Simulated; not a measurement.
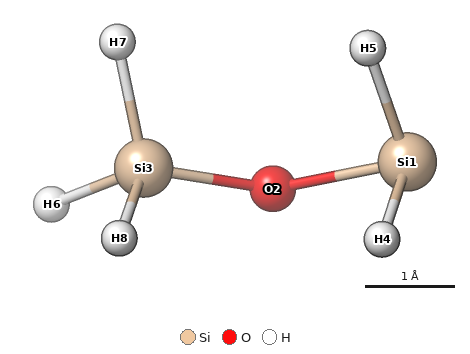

The structure (ball-and-stick view, seen at a tilt; atoms are numbered from 1 in the order of the input).

Run report: Si$_{2}$H$_{5}$O (charge −1), single-point calculation

System: Si$_{2}$H$_{5}$O, charge −1.
Method: RKS B3LYP-D4/def2-TZVPPD.

The geometry is a minimum found at another level. The geometry comes from this level: PBE0-D4/def2-TZVPD.

**Input file**
```yaml
crystal:
  periodic: [false, false, false]
  atoms:
    - {symbol: Si, position_ang: [-1.558930, 0.634493, -1.046126]}
    - {symbol: O, position_ang: [-0.660918, -0.766820, -0.430322]}
    - {symbol: Si, position_ang: [0.649725, -0.684476, 0.496229]}
    - {symbol: H, position_ang: [-0.366554, 1.358674, -1.731169]}
    - {symbol: H, position_ang: [-1.426869, 1.526670, 0.222433]}
    - {symbol: H, position_ang: [1.159294, -2.072131, 0.779463]}
    - {symbol: H, position_ang: [0.411887, -0.055140, 1.834973]}
    - {symbol: H, position_ang: [1.792354, 0.058731, -0.125490]}
basis:
  gaussian: {orbitals: "def2-TZVPPD.json"}
total_charge: -1
hamiltonian: {xc: {name: B3LYP}, dispersion: d4}
```

Run on 2 threads of Arm Neoverse V1, 95 GiB of memory available, shared host.

Launched with:
```bash
dft run in.yaml --threads 2 --pin off --events-out ev --progress --plain --max-ram 4352MiB
```

**The program's output**
```
Functional definition: B3LYP
  name "B3LYP"
  cite "Stephens, Devlin, Chabalowski & Frisch, J. Phys. Chem. 98, 11623 (1994) doi:10.1021/j100096a001"
  cite "Becke, Phys. Rev. A 38, 3098 (1988) doi:10.1103/PhysRevA.38.3098"
  cite "Lee, Yang & Parr, Phys. Rev. B 37, 785 (1988) doi:10.1103/PhysRevB.37.785"
  cite "Vosko, Wilk & Nusair, Can. J. Phys. 58, 1200 (1980) doi:10.1139/p80-159"
  parameter a0 = 0.2
  parameter ax = 0.72
  parameter ac = 0.81
  exchange = (1 - a0 - ax)*slater_x + ax*b88_x + a0*exact_x
  correlation = (1 - ac)*vwn_rpa_c + ac*lyp_c
1109 factors; their error is unknown
mean field evaluation 1: about -17887.3606 eV, gradient 2.2e1 eV
mean field evaluation 2: about -17887.3742 eV, gradient 2.5e1 eV
mean field evaluation 4: about -17888.4544 eV, gradient 1.2e0 eV
mean field evaluation 8: about -17888.4820 eV, gradient 3.2e-1 eV
mean field -17888.48214162 eV, -657.3895934558 hartree, gradient 6.2e-5 eV, S^2 0.000000; 0 other end points of the search recorded, 0 dependent functions left out
reference -17888.48243217 eV, -657.3896041335 hartree; 21, 21 occupied and 200, 200 virtual orbitals, 1109 factors
Total energy: -17888.82618921 eV, -657.4022369717 hartree
```

**Results in brief**

| quantity | value |
| --- | --- |
| outcome | converged |
| total energy | −17888.8262 eV |
| mean-field energy | −17888.4824 eV |
| dispersion energy | −0.3438 eV |
| SCF solution under orbital rotations | stable |
| wall time | 4.2 s (CPU time 8.2 s) |
| peak memory | 0.38 GiB |
